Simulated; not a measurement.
# BN (P6_3mc): phonon inputs changed

Wanted: the effect of changed and faulty phonon settings on BN (P6_3mc).

Main program and level: unnamed code; DFT PBE+D3(BJ), scalar-relativistic, plane waves, PAW; PAW set soft_1.

### 1. Set-up

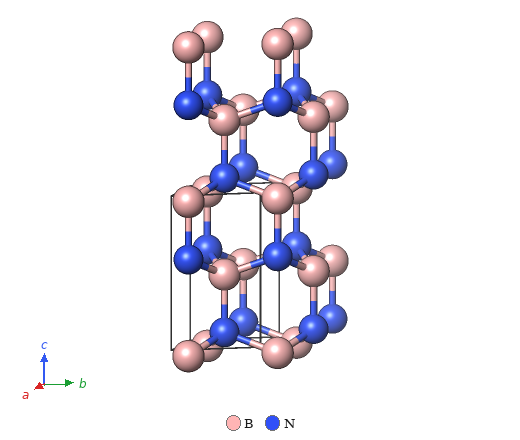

Start, viewed slightly off an axis; boron pink, nitrogen blue. 2×2×2 cells are drawn. Some periodic images of atoms are drawn too.

### 2. Modes at Γ

The cell comes from relaxations at this level that are not shown. The zone centre comes first: it holds the modes that light can see, as far as symmetry allows. The response to a homogeneous field gives the Born charges and the dielectric tensor, and its change with displacement the Raman tensors.

The input, input.yaml:

```yaml
crystal:
  lattice:
    - [2.5411685628, 0.0, 0.0]
    - [-1.2705842814, 2.2007165306, 0.0]
    - [0.0, 0.0, 4.2028638761]
  atoms:
    - { symbol: B, position: [0.6666666667, 0.3333333333, 0.9997643597] }
    - { symbol: B, position: [0.3333333333, 0.6666666667, 0.4997643597] }
    - { symbol: "N", position: [0.6666666667, 0.3333333333, 0.6252356403] }
    - { symbol: "N", position: [0.3333333333, 0.6666666667, 0.1252356403] }
kpoints:
  mp_grid: { grid: [12, 12, 8] }
hamiltonian:
  xc: pbe
  dispersion: d3bj
  pseudopotentials: { kind: paw, paw: { folder: soft_1 } }
scf:
  occupations: { method: fixed }
output:
  eigenvalues: true
phonons:
  method: dfpt
  dielectric: true
  rigid_motions: translations
  raman: true
```

On the command line:

```console
dft run input.yaml --threads 4 --pin off --max-ram 10240MiB --backend cpu --events-out ev --progress --plain --runs-dir out
```

Numbers of over 12 decimals in the logs are rounded to 6 here.

What it wrote:

```text
Engine: dft, x86_64-unknown-linux-gnu
Pseudopotentials: kind: paw
Pseudopotential: B, paw, valence charge 3, recommended cutoff 420 eV (normal), soft_1/B.paw
Pseudopotential: N, paw, valence charge 5, recommended cutoff 420 eV (normal), soft_1/N.paw
Functional definition: PBE
  parameter kappa = 0.804
  parameter beta = 0.066725
  exchange = pbe_x(kappa = kappa, mu = beta*pi^2/3)
  correlation = pbe_c(beta = beta)
Crystal: 4 atoms, lattice volume = 23.504 Å³
Basis set: ecut = 420 eV, 465 PW (Γ), exchange–correlation on 36×36×60 points (8 copies of the dense FFT grid, shifted against one another)
Bands: 12, of which v1, the nominal top of the filled ones, is band 8 counted from 1 (7 counted from 0)
Symmetry: 12 space group operations
k-points: 320 of 1152 (irreducible under 2 space group operations, time reversal used)
Non-local potential: B, projectors of the file, l = 0: 2, l = 1: 2, l = 2: 1
Non-local potential: N, projectors of the file, l = 0: 2, l = 1: 2, l = 2: 1
PAW form: soft (Blöchl's): semilocal exchange-correlation on the pseudo side does not see the compensation charge
PAW one-centre angular grid: B, 110 points (default); XC on 64 Gauss nodes
PAW one-centre angular grid: N, 110 points (default); XC on 64 Gauss nodes
Initial density: superposition of atomic densities (chi_scale 0.1, normalization cell, long waves kept (reshape's long-wave potential 0.00 eV rms))
Initial wavefunctions: pseudopotential atomic-orbital guess
Functional: x = pbe(κ = 0.804, μ = 0.219515), c = pbe(β = 0.066725)
SCF iter   1: F=—  HF=-1086.664140 eV  |F-HF|=—  |Δ(HF+E_count)|=         —  Δρ=1.47e-1  dr2=4.12e0  ethr=3.10e-3  ⟨swp⟩=4.0  Hψ=17444  notcnv=0  defer=294
preconditioner: auto → none  [insulator: Δε(μ)=6.671 eV  Ē_g=18.211 eV  n_scr=2 (ndim 8)  ℏωp=30.6 eV  f_vac=0.000  ε∞_Penn≈3.8]
SCF iter   2: F=—  HF=-1085.437451 eV  |F-HF|=—  |Δ(HF+E_count)|=    1.23e0  Δρ=6.40e-2  dr2=5.25e-1  ethr=3.10e-3  ⟨swp⟩=2.2  Hψ=10189  notcnv=0  defer=211
SCF iter   3: F=—  HF=-1085.332115 eV  |F-HF|=—  |Δ(HF+E_count)|=   1.05e-1  Δρ=2.31e-2  dr2=7.45e-2  ethr=3.10e-3  ⟨swp⟩=2.4  Hψ=6606  notcnv=0  defer=587
SCF iter   4: F=—  HF=-1085.325995 eV  |F-HF|=—  |Δ(HF+E_count)|=   6.12e-3  Δρ=2.91e-3  dr2=7.68e-4  ethr=4.65e-4  ⟨swp⟩=3.0  Hψ=7044  notcnv=0  defer=636
SCF iter   5: F=—  HF=-1085.326258 eV  |F-HF|=—  |Δ(HF+E_count)|=   2.62e-4  Δρ=3.77e-4  dr2=1.92e-5  ethr=4.80e-6  ⟨swp⟩=2.9  Hψ=6921  notcnv=0  defer=636
SCF iter   6: F=—  HF=-1085.326254 eV  |F-HF|=—  |Δ(HF+E_count)|=   3.57e-6  Δρ=1.89e-5  dr2=2.16e-8  ethr=1.20e-7  ⟨swp⟩=2.1  Hψ=6074  notcnv=0  defer=6
SCF iter   7: F=—  HF=-1085.326254 eV  |F-HF|=—  |Δ(HF+E_count)|=   9.00e-8  Δρ=4.91e-6  dr2=3.48e-9  ethr=1.35e-10  ⟨swp⟩=2.0  Hψ=6326  notcnv=0
SCF iter   8: F=-1085.326254 eV  HF=-1085.326254 eV  |F-HF|=9.09e-13  |Δ(HF+E_count)|=   1.01e-9  Δρ=1.07e-7  dr2=1.82e-12  ethr=1.00e-12  ⟨swp⟩=5.7  Hψ=24381  notcnv=0
SCF 1 converged in 8 iterations: F = -1085.326254 eV  dr2 = 1.82e-12
  greatest PAW one-centre occupation: 0.790 electrons in one spin orbital (limit 2), on the N atom at site 3 (counted from 0), in its partial waves of l = 0
DFPT response loops at Γ: preconditioner auto → none (the input reference at scf.mixing.eps_inf says where Resta's filter doesn't serve); β = 0.50; Broyden in place of MSR1
── the response to a field inside a basis, on 12×12×8 k-points: an SCF that follows is theirs, and a resumed run solves both again ──
Bands: 9, of which v1, the nominal top of the filled ones, is band 8 counted from 1 (7 counted from 0)
k-points: 168 of 1152 (irreducible under 4 space group operations, time reversal used)
Initial density: handed on by an earlier stage of this run
Initial wavefunctions: pseudopotential atomic-orbital guess (no wavefunctions were taken with the density)
Eigensolver: Dense (168 Hₖ)
SCF iter   1: F=—  HF=-1085.328625 eV  |F-HF|=—  |Δ(HF+E_count)|=         —  Δρ=4.26e-4  dr2=5.13e-6  ethr=1.00e-1
preconditioner: auto → none  [insulator: Δε(μ)=5.471 eV  Ē_g=15.606 eV  n_scr=2 (ndim 8)  ℏωp=30.6 eV  f_vac=0.000  ε∞_Penn≈4.9]
SCF iter   2: F=—  HF=-1085.328633 eV  |F-HF|=—  |Δ(HF+E_count)|=   7.99e-6  Δρ=2.09e-4  dr2=1.32e-6  ethr=3.20e-8
SCF iter   3: F=—  HF=-1085.328636 eV  |F-HF|=—  |Δ(HF+E_count)|=   3.07e-6  Δρ=5.64e-5  dr2=3.77e-7  ethr=8.24e-9
SCF iter   4: F=—  HF=-1085.328636 eV  |F-HF|=—  |Δ(HF+E_count)|=   2.90e-8  Δρ=6.16e-6  dr2=2.57e-9  ethr=2.36e-9
SCF iter   5: F=-1085.328636 eV  HF=-1085.328636 eV  |F-HF|=1.41e-11  |Δ(HF+E_count)|=   1.50e-9  Δρ=5.17e-7  dr2=1.75e-11  ethr=1.61e-11
SCF 1 converged in 5 iterations: F = -1085.328636 eV  dr2 = 1.75e-11
DFPT response loops at Γ: mixed as the last ones told, above
DFPT response loops at Γ: mixed as the last ones told, above
DFPT response loops at Γ: mixed as the last ones told, above
SCF converged after 8 iterations
Free energy (F): -1085.326254 eV
Harris-Foulkes:  -1085.326254 eV  (|F-HF|=9.09e-13)
Internal energy: -1085.326254 eV  (E = F + TS)
E sigma→0 (E₀):  -1085.326254 eV
Fermi energy:    11.410837 eV
--- Per-component energies (eV) ---
  E_band       = 53.645280
  E_kinetic    = 368.043568
  E_local      = -318.515934  (includes V_loc(G=0)·N_el)
  E_nonlocal   = 84.447208
  E_hartree    = 98.679758
  E_xc         = -186.658055
  E_vxc        = -230.847748  (∫ρ·V_xc dr)
  E_paw        = -413.408906  (= ΣΔE_a)
  E_vpaw       = -46.843165  (= ΣTr[D̂ρ^β])
  E_aug_tail   = 0.001851  (compensation charges beyond the density's cutoff)
  E_ewald      = -717.074515
  E_disp       = -0.841230  (pairwise vdW)
  E_smearing   = -0.000000  (= −TS)
  E_closure    = -0.000000  (closes the sum)
  Σ components = -1085.326254   (vs F -1085.326254, Δ=0.00e0)
--- Band table (eV; the first three rows and the last of 320) ---
  k-point 0: bands = [... 4 lower, 9.2739, 11.1382, 11.4108, 11.4108, 19.8134, 19.8134, 20.0541, 20.9956]
  k-point 1: bands = [... 4 lower, 9.3406, 10.6148, 11.3090, 11.3090, 19.9273, 19.9273, 20.2820, 20.9925]
  k-point 2: bands = [... 4 lower, 9.5355, 9.5355, 11.0312, 11.0312, 20.2535, 20.2535, 20.6727, 20.9847]
  k-point 319: bands = [... 4 lower, 5.1401, 5.1401, 8.1147, 8.1147, 20.1629, 20.1629, 22.7084, 22.7084]
--- Phonons (Γ-DFPT): 4 representative perturbations + reference, on 320 of 1152 k-points (Σ response iterations 12) ---
  k mesh reduced under 2 symmetry operations, with k and −k counted as one. Each operation leaves every solved perturbation unchanged. A smaller set is not considered because the run solves the response to a homogeneous field
  ASR residual: 2.587e-5 → 0.000e0 eV/Å²; symmetrization residual: 3.862e-5 eV/Å²
  pairwise dispersion correction: d3bj (s6 = 1.0, s8 = 0.7875, a1 = 0.4289, a2_bohr = 4.4407), with the weights of each atom's references fixed at the reference crystal's, and the forces and stress that the weights' published response gives there kept as a pressure on the atom's counted neighbours (hamiltonian.dispersion)
  ASR residual per site (eV/Å²): 2.59e-5 2.59e-5 7.83e-6 7.83e-6
  Γ frequencies (cm⁻¹): 0.00 0.00 0.00 473.45 473.45 958.91 958.91 969.79 1024.62 1057.99 1057.99 1120.61
  ε∞ (high-frequency dielectric tensor):
        4.554674     0.000000     0.000000
       -0.000000     4.554674     0.000000
       -0.000000     0.000000     4.715939
  ε⁰ (static dielectric tensor: ions relaxed, cell fixed):
        6.636732    -0.000000     0.000000
       -0.000000     6.636732    -0.000000
        0.000000    -0.000000     7.179331
  ε⁰ − ε∞ (ionic part):
        2.082058    -0.000000     0.000000
       -0.000000     2.082058    -0.000000
        0.000000    -0.000000     2.463392
  softest optical mode at Γ: 473.45 cm⁻¹; the repairs (sum rule, projections) moved no ω² at Γ by more than (3.51 cm⁻¹)²
  Born effective charges Z* (e; rows j = field, columns β = displacement):
    site 0:
         1.84282    0.00000   -0.00000
         0.00000    1.84282    0.00000
         0.00000    0.00000    1.94127
    site 1:
         1.84282   -0.00000   -0.00000
         0.00000    1.84282    0.00000
        -0.00000    0.00000    1.94127
    site 2:
        -1.84282   -0.00000    0.00000
         0.00000   -1.84282   -0.00000
         0.00000   -0.00000   -1.94127
    site 3:
        -1.84282    0.00000    0.00000
         0.00000   -1.84282   -0.00000
         0.00000   -0.00000   -1.94127
  Z* charge neutrality: 1.243e-5 e pre-enforcement
  k-mesh period / interband length: 33.6 Å / 1.43 Å = 23.49 at k = (0.0000, 0.0000, 0.0000), direct gap 8.403 eV — 14 or more, which is no proof of convergence
  Raman tensors (in the event stream and the table raman_tensors.tsv): an entry may err by 1.4e-3 Å², one of the second-order susceptibility by 3.7e-3 pm/V (basis, points and sum rule); their sum over the sites missed zero by 7.187e-6 Å² ahead of its enforcement
  optical modes at Γ without the LO–TO term, one row a degenerate level:
      ω (cm⁻¹)  modes    IR ((D/Å)²/amu)  static Raman (Å⁴/amu)  depolarisation
        473.45      2             0.0000                 0.0300           0.750
        958.91      2             0.0000                 7.9126           0.750
        969.79      1             0.0000                 0.0000               —
       1024.62      1            28.4999                19.4433           0.719
       1057.99      2            51.3650                 6.2984           0.750
       1120.61      1             0.0000                 0.0000               —
  optical modes at Γ + LO–TO along q̂ = [1.0000, 0.0000, 0.0000]:
      ω (cm⁻¹)  modes    IR ((D/Å)²/amu)  static Raman (Å⁴/amu)  depolarisation
        473.45      2             0.0000                 0.0300           0.750
        958.91      2             0.0000                 7.9126           0.750
        969.79      1             0.0000                 0.0000               —
       1024.62      1            28.4999                19.4433           0.719
       1057.99      1            25.6825                 3.1492           0.750
       1120.61      1             0.0000                 0.0000               —
       1277.11      1            25.6825                 6.8691           0.750
  optical modes at Γ + LO–TO along q̂ = [0.0000, 1.0000, 0.0000]:
      ω (cm⁻¹)  modes    IR ((D/Å)²/amu)  static Raman (Å⁴/amu)  depolarisation
        473.45      2             0.0000                 0.0300           0.750
        958.91      2             0.0000                 7.9126           0.750
        969.79      1             0.0000                 0.0000               —
       1024.62      1            28.4999                19.4433           0.719
       1057.99      1            25.6825                 3.1492           0.750
       1120.61      1             0.0000                 0.0000               —
       1277.11      1            25.6825                 6.8691           0.750
  optical modes at Γ + LO–TO along q̂ = [0.0000, 0.0000, 1.0000]:
      ω (cm⁻¹)  modes    IR ((D/Å)²/amu)  static Raman (Å⁴/amu)  depolarisation
        473.45      2             0.0000                 0.0300           0.750
        958.91      2             0.0000                 7.9126           0.750
        969.79      1             0.0000                 0.0000               —
       1057.99      2            51.3650                 6.2984           0.750
       1120.61      1             0.0000                 0.0000               —
       1264.22      1            28.4999                34.3582           0.733
```

The job ended after 55 s (4 threads of Intel Xeon Platinum 8375C at 2.90GHz (Ice Lake), shared host; peak memory 1.4 GiB; 3.5 min of CPU time).

The column dr2 measures how far the density is from self-consistency, as an energy; F and HF (Harris–Foulkes) agree once it is small.

Numbers from this step:

```yaml
gap_on_the_k_mesh: 5.193 eV
volume_per_atom: 5.876 Å³
sum_rule_residual_before_enforcement: 2.59e-5 eV/Å²
miss_of_the_charge_sum_rule: 1.24e-5 e
point_group: 6mm
highest_optical_mode_at_the_zone_centre_no_lo_to_term: 1121 cm⁻¹
lowest_optical_zone_centre_mode: 473.4 cm⁻¹
mean_high_frequency_dielectric_constant: 4.608
largest_born_charge_third_of_the_trace: 1.876 e
mean_static_dielectric_constant: 6.818
top_of_the_zone_centre_spectrum_with_the_field: 1277 cm⁻¹
```

Without the LO-TO term. Patterns of degenerate modes are one choice out of their space. The modes at Γ (shares of kinetic energy by element, %):

```
mode  frequency (cm⁻¹)  symmetry  B %  N %
   1               0.0  acoustic   44   56
   2               0.0  acoustic   44   56
   3               0.0  acoustic   44   56
   4             473.4        E2   40   60
   5             473.4        E2   40   60
   6             958.9        E2   60   40
   7             958.9        E2   60   40
   8             969.8        B1   24   76
   9            1024.6        A1   56   44
  10            1058.0        E1   56   44
  11            1058.0        E1   56   44
  12            1120.6        B1   76   24
```

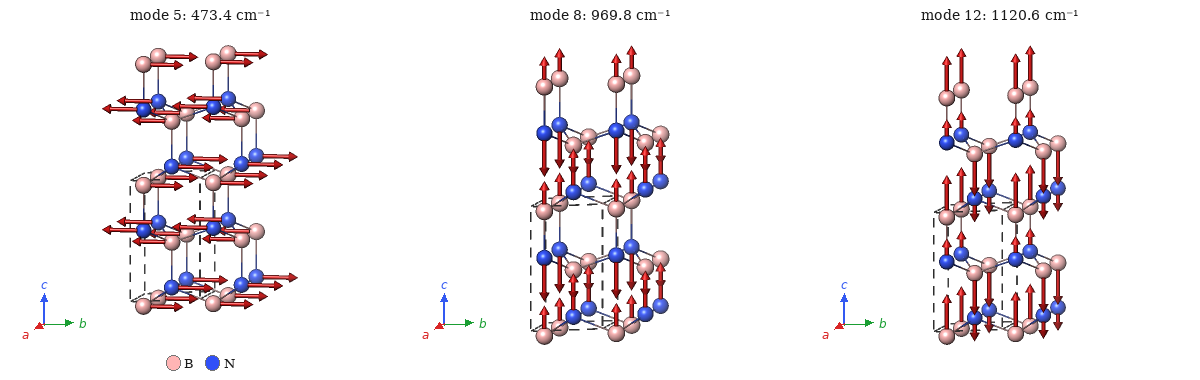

Displacement patterns of modes 5, 8 and 12 at Γ; arrows are exaggerated. 2×2×2 cells are drawn. Some periodic images of atoms are drawn too.

Before it was imposed, the acoustic sum rule was missed by 2.6e-5 eV/Å² and the charge sum rule by 1.2e-5 e. Small misses are needed for a sound result but don't prove that mesh and cutoff are converged. The lowest optical mode is real, 473 cm⁻¹.

(Continued in part 2 of 3.)

[Logs are printed without paths, hosts, clocks, repeated set-up lines and the standing remarks that a program may print on its own settings, such as how far it seeks lower states.]

[Hosts, paths, dates, database ids (printed as entryN), source tags and the programs' standing remarks are cut or masked in the printed files.]
